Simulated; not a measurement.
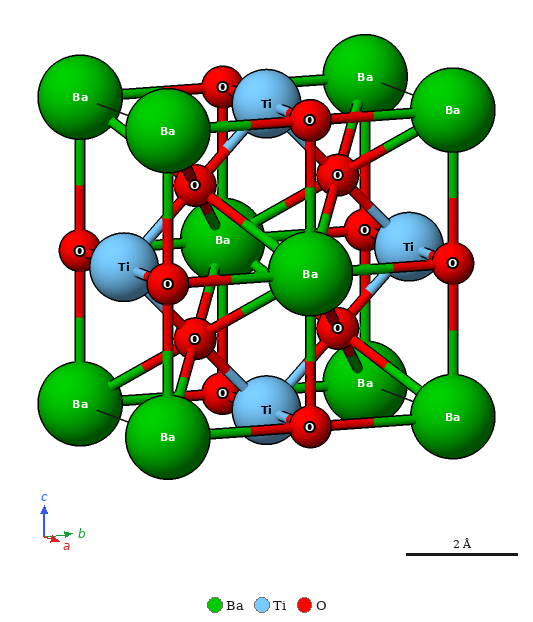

*The structure (ball-and-stick view of the cell of the calculation, seen slightly off an axis). An atom can appear more than once, as a periodic image.*

Single-point calculation of BaTiO3

System: BaTiO3 (Pm-3m, 10 atoms in the cell).
Method: DFT r2SCAN, scalar-relativistic, plane waves, PAW, no spin polarisation.

The structure derives from an entry of the Crystallography Open Database. It belongs to a series of runs on one base structure; here: the relaxed cell repeated 2 times.

Input file
```yaml
crystal:
  lattice:
    - [-3.9939696204, 0.0, 0.0]
    - [0.0, 3.9939696204, 3.9941038383]
    - [0.0, 3.9939696204, -3.9941038383]
  atoms:
    - { symbol: Ba, position: [1.0, 0.0, 0.0] }
    - { symbol: Ba, position: [1.0, 0.5, 0.5] }
    - { symbol: Ti, position: [0.5, 0.5, 0.0] }
    - { symbol: Ti, position: [0.5, 0.0, 0.5] }
    - { symbol: O, position: [0.5, 0.75, 0.75] }
    - { symbol: O, position: [0.5, 0.25, 0.25] }
    - { symbol: O, position: [0.5, 0.75, 0.25] }
    - { symbol: O, position: [0.5, 0.25, 0.75] }
    - { symbol: O, position: [0.0, 0.5, 0.0] }
    - { symbol: O, position: [0.0, 0.0, 0.5] }
basis:
  ecutwfc: 500
kpoints:
  mp_grid: { grid: [8, 6, 6] }
hamiltonian:
  xc: r2scan
scf:
  occupations: { method: gaussian, width: 0.05 }
output:
  forces: true
  stress: true
  eigenvalues: true
  write_density: true
  write_potential: true
  elf: true
  volumetric_format: npy
```

Machine: 2 threads of Arm Neoverse V2, 24 GiB of memory available, shared host.

Launched with:
```bash
dft run input.yaml --threads 2 --pin off --max-ram 5120MiB --backend cpu --events-out ev --progress --plain --runs-dir out
```

The program's output
```
Warning: 16 symmetry operations that the atoms keep within the bar at which the run's group was sought (crystal.symmetry.tolerance 1.0e-5, or twice it) were not taken beside the 16 unitary ones that the detection took (of a slab, those that keep its plane). If the more symmetric cell is meant, write the vectors of crystal.lattice to more decimals, or, with the positions in fractional coordinates, give it by lengths and angles (which lays the cell in the standard orientation, to which the deck's other Cartesian keys then refer), with the lengths that are meant to be equal typed equal, the angles likewise, and each angle that the symmetry fixes typed at its exact value (of a frozen-density pass: in the run whose state it reads). The detection then takes those 16 too, where the atoms keep them as a group. The lattice (crystal.lattice as typed, or as saved on a frozen-density pass laid at its state's geometry) misses each of them by more than the tolerance, the farthest off changing a squared length by the fraction 6.7e-5. The run does not impose them: its cell is that one, or, where this deck is also told that its lattice was moved onto its group, that cell laid onto the operations that were taken. If the cell is strained on purpose, what lies past the tolerance is rightly left out.
Engine: dft, aarch64-unknown-linux-gnu
Pseudopotentials: kind: paw
Pseudopotential: Ba, paw, valence charge 10, recommended cutoff 500 eV (meta_gga), Ba.paw
Pseudopotential: Ti, paw, valence charge 12, recommended cutoff 500 eV (meta_gga), Ti.paw
Pseudopotential: O, paw, valence charge 6, recommended cutoff 500 eV (meta_gga), O.paw
Functional definition: r2SCAN
  parameter k0 = 0.174
  parameter k1 = 0.065
  parameter a1 = 4.9479
  exchange = r2scan_x(k0 = k0, k1 = k1, a1 = a1)
  correlation = r2scan_c
Crystal: 10 atoms, lattice volume = 127.426 Å³
Basis set: ecut = 500 eV, 3275 PW (Γ), exchange–correlation on 120×180×180 points (64 copies of the dense FFT grid, shifted against one another)
Bands: 50, of which v1, the nominal top of the filled ones, is band 40 counted from 1 (39 counted from 0)
Symmetry: 16 space group operations
Space group: P4/mmm (ITA 123), of the structure as read, at distance tolerance 5.0e-5 Å
k-points: 65 of 288
Non-local potential: Ba, projectors of the file, l = 0: 3, l = 1: 2, l = 2: 2, l = 3: 2
Non-local potential: Ti, projectors of the file, l = 0: 3, l = 1: 2, l = 2: 3, l = 3: 1
Non-local potential: O, projectors of the file, l = 0: 2, l = 1: 2, l = 2: 1
PAW form: soft (Blöchl's): semilocal exchange-correlation on the pseudo side does not see the compensation charge
PAW frozen core: Ba, regenerated for the run's functional (the file was generated under x = pbe(κ = 0.804, μ = 0.2195149727645171), c = pbe(β = 0.06672455060314922))
PAW frozen core: Ti, regenerated for the run's functional (the file was generated under x = pbe(κ = 0.804, μ = 0.2195149727645171), c = pbe(β = 0.06672455060314922))
PAW frozen core: O, regenerated for the run's functional (the file was generated under x = pbe(κ = 0.804, μ = 0.2195149727645171), c = pbe(β = 0.06672455060314922))
PAW one-centre angular grid: Ba, 302 points (default); XC on 160 Gauss nodes
PAW one-centre angular grid: Ti, 590 points (default); XC on 160 Gauss nodes
PAW one-centre angular grid: O, 302 points (default); XC on 160 Gauss nodes
Initial density: superposition of atomic densities (neutral atoms: chi_scale 0, normalization atom), corrected by the library's trained network
Initial wavefunctions: pseudopotential atomic-orbital guess
Functional: x = r2scan, c = r2scan; τ floored in thin density (d = 2e-4 eV/Å³)
SCF iter   1: F=—  HF=-20367.393170 eV  |F-HF|=—  |Δ(HF+E_count)|=         —  Δρ=2.18e-2  dr2=7.61e-1  dr2_τ=4.84e-1  ethr=1.77e-3  ⟨swp⟩=7.0  Hψ=13971  notcnv=0  defer=12
preconditioner: auto → Resta (q_TF=auto, 2.525 Å⁻¹)  ε∞=5.2  [insulator: Δε(μ)=2.691 eV  Ē_g=12.908 eV  σ=0.050 eV  W_gap=1.00  n_scr=38 (ndim 8)  ℏωp=26.3 eV  f_vac=0.000  D(μ)=0.00/eV (n_scr^D=0)  ε∞_Penn≈5.2]
SCF iter   2: F=—  HF=-20367.601858 eV  |F-HF|=—  |Δ(HF+E_count)|=   2.09e-1  Δρ=1.11e-2  dr2=9.33e-2  dr2_τ=4.06e-2  ethr=9.52e-4  ⟨swp⟩=3.9  Hψ=7047  notcnv=0  defer=154
SCF iter   3: F=—  HF=-20367.589602 eV  |F-HF|=—  |Δ(HF+E_count)|=   1.23e-2  Δρ=3.67e-3  dr2=1.15e-2  dr2_τ=8.55e-4  ethr=1.17e-4  ⟨swp⟩=2.0  Hψ=4762  notcnv=0  defer=154
SCF iter   4: F=—  HF=-20367.588078 eV  |F-HF|=—  |Δ(HF+E_count)|=   1.52e-3  Δρ=1.53e-3  dr2=2.11e-3  dr2_τ=3.23e-4  ethr=1.43e-5  ⟨swp⟩=2.0  Hψ=5546  notcnv=0  defer=154
SCF iter   5: F=—  HF=-20367.587768 eV  |F-HF|=—  |Δ(HF+E_count)|=   3.10e-4  Δρ=3.31e-4  dr2=1.08e-4  dr2_τ=8.34e-6  ethr=2.64e-6  ⟨swp⟩=2.7  Hψ=4925  notcnv=0  defer=154
SCF iter   6: F=—  HF=-20367.587774 eV  |F-HF|=—  |Δ(HF+E_count)|=   5.64e-6  Δρ=8.03e-5  dr2=9.62e-6  dr2_τ=6.06e-7  ethr=1.34e-7  ⟨swp⟩=2.4  Hψ=4967  notcnv=0  defer=154
SCF iter   7: F=—  HF=-20367.587770 eV  |F-HF|=—  |Δ(HF+E_count)|=   3.92e-6  Δρ=1.81e-5  dr2=3.33e-7  dr2_τ=5.10e-8  ethr=1.20e-8  ⟨swp⟩=2.3  Hψ=4737  notcnv=0  defer=154
SCF iter   8: F=—  HF=-20367.587770 eV  |F-HF|=—  |Δ(HF+E_count)|=   8.58e-9  Δρ=9.01e-6  dr2=1.16e-7  dr2_τ=1.03e-8  ethr=1.25e-10  ⟨swp⟩=14.0  Hψ=22463  notcnv=0
SCF iter   9: F=-20367.587770 eV  HF=-20367.587770 eV  |F-HF|=5.52e-9  |Δ(HF+E_count)|=   1.47e-8  Δρ=2.29e-6  dr2=7.44e-9  dr2_τ=1.87e-10  ethr=1.25e-10  ⟨swp⟩=7.1  Hψ=17031  notcnv=0
SCF 1 converged in 9 iterations: F = -20367.587770 eV  dr2 = 7.44e-9
  greatest PAW one-centre occupation: 0.999 electrons in one spin orbital (limit 2), on the Ti atom at site 3 (counted from 0), in its partial waves of l = 0
```

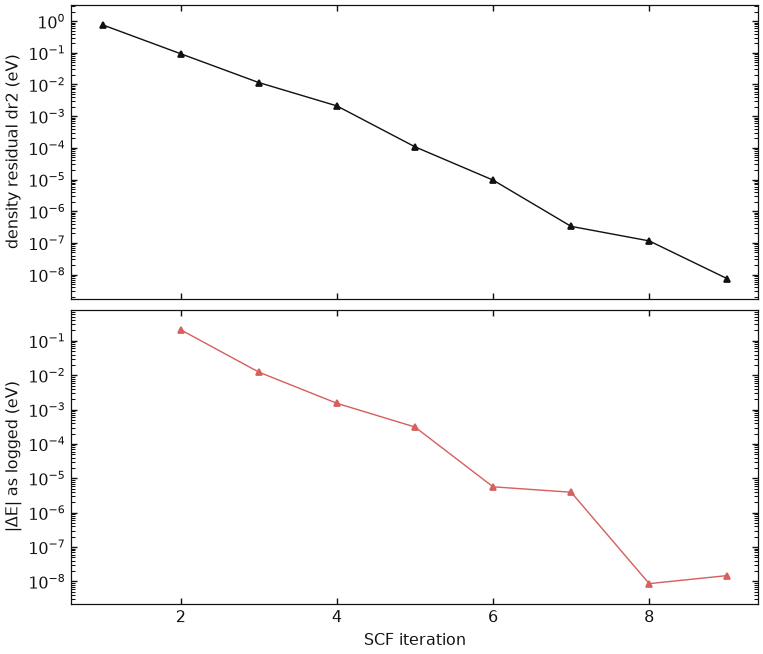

*Convergence of the self-consistent field: density residual dr2 and size of the energy change against the SCF iteration.*

The residual falls at every step.

```
SCF converged after 9 iterations
Free energy (F): -20367.587770 eV
Harris-Foulkes:  -20367.587770 eV  (|F-HF|=5.52e-9)
Internal energy: -20367.587770 eV  (E = F + TS)
E sigma→0 (E₀):  -20367.587770 eV
Fermi energy:    11.168702 eV
--- Per-component energies (eV) ---
  E_band       = -340.793690
  E_kinetic    = 1948.024338
  E_local      = -4167.771268  (includes V_loc(G=0)·N_el)
  E_nonlocal   = 398.658240
  E_hartree    = 1628.534158
  E_xc         = -951.033646
  E_vxc        = -1208.900689  (∫ρ·V_xc dr)
  E_paw        = -13569.719932  (= ΣΔE_a)
  E_vpaw       = -641.309493  (= ΣTr[D̂ρ^β])
  E_aug_tail   = 0.005987  (compensation charges beyond the density's cutoff)
  E_vtau       = 73.431688  (kinetic-family band-sum trace: ∫τ·v_τ [+ j·A + Jᵃ·Aᵃ] dr)
  E_ewald      = -5653.727920
  E_core_change = -0.557728  (= ΣΔE_core)
  E_smearing   = -0.000000  (= −TS)
  E_closure    = -0.000000  (closes the sum)
  Σ components = -20367.587770   (vs F -20367.587770, Δ=0.00e0)
--- Forces (eV/Å), atoms counted from 1 ---
  atom   1  Ba     0.00000000     0.00000000     0.00000000
  atom   2  Ba     0.00000000     0.00000000     0.00000000
  atom   3  Ti     0.00000000     0.00000000     0.00000000
  atom   4  Ti     0.00000000     0.00000000     0.00000000
  atom   5  O      0.00000000     0.00000000     0.00000000
  atom   6  O      0.00000000     0.00000000     0.00000000
  atom   7  O      0.00000000     0.00000000     0.00000000
  atom   8  O     -0.00000000     0.00000000     0.00000000
  atom   9  O      0.00000000    -0.00000000     0.00000000
  atom  10  O      0.00000000    -0.00000000     0.00000000
  max |Σ_I F_I| component: 1.38e-30 eV/Å
--- Stress (GPa, compression-positive) ---
        0.005547      -0.000000       0.000000
       -0.000000       0.005435       0.000000
        0.000000       0.000000      -0.001377
  P = ⅓ Tr σ = 0.0032 GPa (0.032 kbar)
--- Band table (eV; the first three rows and the last of 65) ---
  k-point 0: bands = ["-48.7516", "-48.7497", "-23.9498", "-23.9497", "-23.8951", "-23.8951", "-23.8951", "-23.8909", "-15.1974", "-14.9728", "-7.7537", "-7.4453", "-7.1296", "-7.1294", "-7.0217", "-7.0216", "-0.0308", "-0.0308", "0.0225", "0.0226", "0.0226", "0.4250", "5.7086", "6.0602", "6.1141", "7.4285", "7.4287", "7.7608", "7.7609", "7.7609", "8.3414", "8.9305", "8.9306", "8.9306", "9.2365", "9.2365", "9.9744", "9.9745", "9.9745", "10.0316", "12.2553", "12.2553", "12.2553", "13.9860", "13.9863", "14.3759", "14.3761", "14.4329", "15.2955", "15.8100"]
  k-point 1: bands = ["-48.7514", "-48.7498", "-23.9463", "-23.9461", "-23.8990", "-23.8988", "-23.8948", "-23.8912", "-15.1797", "-14.9849", "-7.7549", "-7.5200", "-7.1229", "-7.1226", "-7.0294", "-6.9947", "-0.0267", "0.0201", "0.0421", "0.0459", "0.0981", "0.3938", "5.8348", "6.2152", "6.2287", "7.4370", "7.5017", "7.5609", "7.6829", "7.7279", "8.4578", "8.6771", "8.7801", "8.9386", "9.0516", "9.2095", "9.6436", "9.8415", "9.8607", "9.9557", "12.3846", "12.4255", "12.5145", "13.8730", "13.9018", "14.3232", "14.4838", "14.7031", "15.2647", "16.0632"]
  k-point 2: bands = ["-48.7511", "-48.7502", "-23.9367", "-23.9361", "-23.9094", "-23.9088", "-23.8940", "-23.8919", "-15.1329", "-15.0202", "-7.7551", "-7.6469", "-7.1043", "-7.0889", "-7.0504", "-6.9851", "-0.0154", "0.0122", "0.1120", "0.2024", "0.2465", "0.3122", "6.1408", "6.5474", "6.6978", "7.0787", "7.4180", "7.4747", "7.6455", "7.7137", "8.1285", "8.4296", "8.7068", "8.7629", "8.9799", "8.9883", "9.1411", "9.5620", "9.6451", "9.7785", "12.7181", "12.8263", "13.0292", "13.5667", "13.6562", "14.0105", "14.7259", "15.1613", "15.4983", "16.6932"]
  k-point 64: bands = ["-48.7497", "-48.7497", "-23.9498", "-23.9498", "-23.9498", "-23.9497", "-23.8909", "-23.8909", "-14.9728", "-14.9728", "-7.4454", "-7.4451", "-7.0217", "-7.0216", "-7.0216", "-7.0216", "-0.0309", "-0.0309", "-0.0308", "-0.0308", "0.4249", "0.4250", "5.7085", "5.7086", "6.0600", "6.0602", "6.1139", "6.1142", "7.4284", "7.4284", "7.4286", "7.4288", "8.3414", "8.3414", "9.2365", "9.2365", "9.2368", "9.2368", "10.0316", "10.0317", "13.9860", "13.9863", "13.9863", "13.9863", "14.4328", "14.4330", "15.2952", "15.2955", "18.3015", "18.3020"]
```

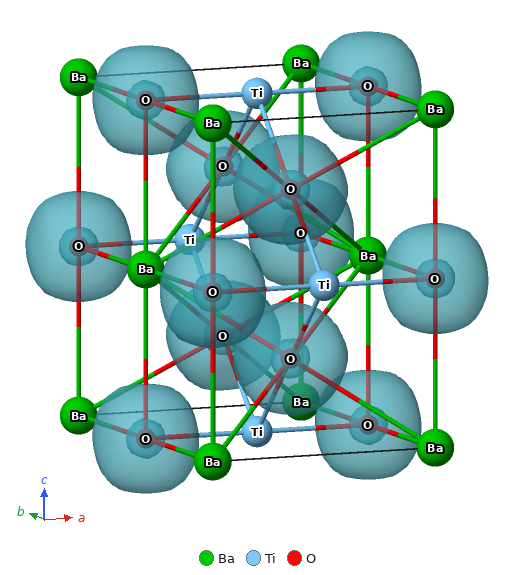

*Isosurface of the ELF at 0.65 (cyan), seen slightly off an axis. Core shells and regions of very low density are left out. Sticks mark near contacts. The outline is the calculation cell.*

Values along the shortest contacts: Ti–O (2.00 Å): the ELF is about 0.20 at the midpoint. Ba–O (2.82 Å): the ELF is about 0.10 at the midpoint, as expected for ionic bonding with no shared pair. In a PAW calculation such maps are meaningful between the atoms, not at the nuclei.

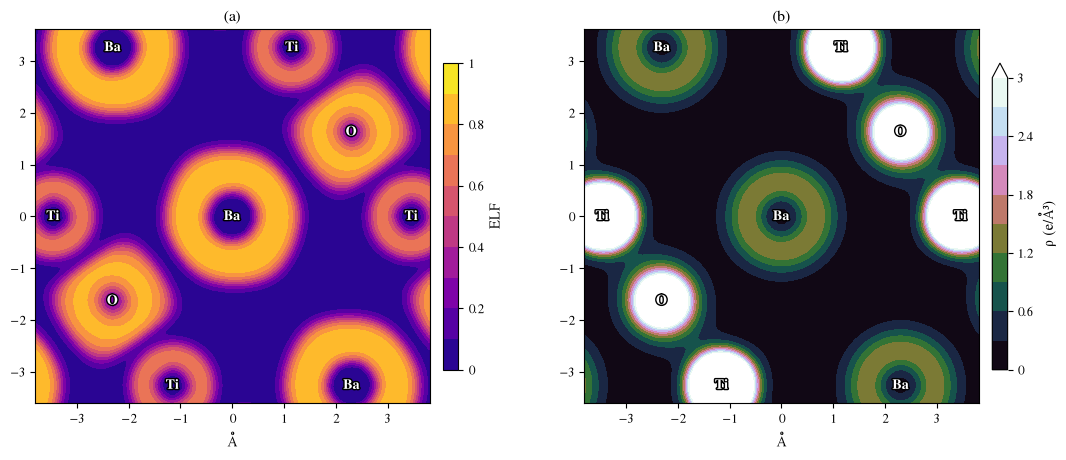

*(a) ELF; (b) valence pseudo-density on the (111) plane of the calculation cell.*

The section cuts through Ba, Ti and O sites. Ti–O (2.00 Å): the density is about 0.63 e/Å³ at the midpoint; the ELF is about 0.20 at the midpoint. Ba–O (2.82 Å): ρ is about 0.19 e/Å³ halfway; the ELF is about 0.10 at the midpoint, which marks a largely ionic contact. Away from the nuclei the density in this plane falls to 0.04 e/Å³ at its lowest. The strong features right at Ba and Ti lie inside the PAW spheres (semicore, d or f shells) and say nothing about bonding.

Key numbers

- outcome: converged
- space group (tolerance 0.01 Å): Pm-3m (221)
- electrons treated: 80
- free energy: −20367.5878 eV
- Fermi energy: 11.169 eV
- gap on the k-point mesh: 2.17 eV
- pressure: 0.00 GPa
- largest force (length of the vector): under 0.001 eV/Å
- wall time: 40 s (CPU time 80 s)
- peak memory: 0.87 GiB

The program warns: near-symmetries of the structure were not used.
